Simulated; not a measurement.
# ZnO and ZnS: how the bands change down the column

ZnO and ZnS in one structure type (P6₃mc), both calculated with the PBE functional. They differ in one element alone, O and S, which stand in one column of the periodic table. Each panel has its zero at its own valence-band top.

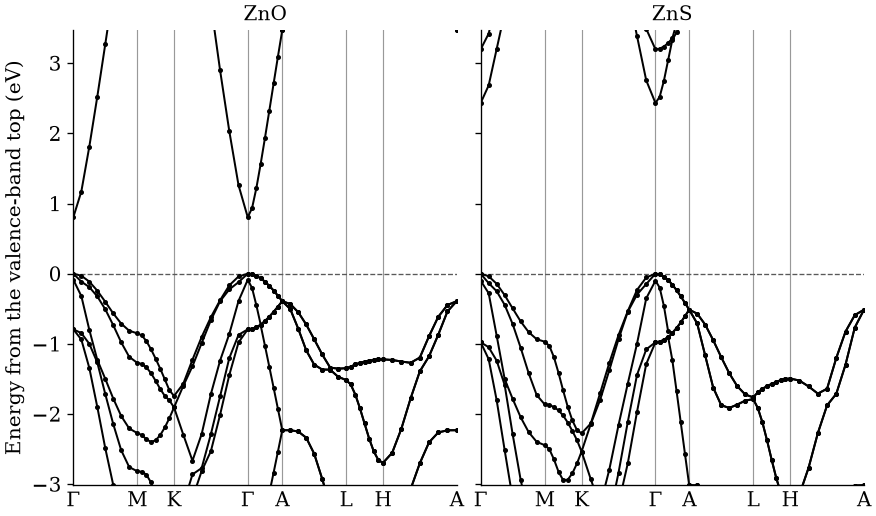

| compound | a (Å) | gap on the path (eV) | kind | valence top | conduction bottom |
| --- | --- | --- | --- | --- | --- |
| ZnO | 3.25 | 0.80 | direct | Γ | Γ |
| ZnS | 3.74 | 2.43 | direct | Γ | Γ |

From ZnO to ZnS the gap rises, from 0.80 to 2.43 eV. Both gaps are direct on this path.

What the underlying runs cost (PBE, 4 atoms, k-mesh 9×9×6), on shared hosts:

| run | formula | cutoff | dense mesh | hardware | wall time |
| --- | --- | --- | --- | --- | --- |
| relaxation of atoms | ZnO | 420 eV | – | 4 threads of Arm Neoverse V2 | 6.4 s |
| SCF, dense-mesh levels and bands, from a saved state | ZnO | 420 eV | 18×18×8 | 4 threads of Arm Neoverse V2 | 7.6 s |
| SCF | ZnS | 1080 eV | – | 2 threads of Intel Xeon at 2.60GHz (Ice Lake) | 15 s |
| SCF, dense-mesh levels and bands, from a saved state | ZnS | 1080 eV | 18×18×10 | 2 threads of Intel Xeon at 2.60GHz (Ice Lake) | 71 s |
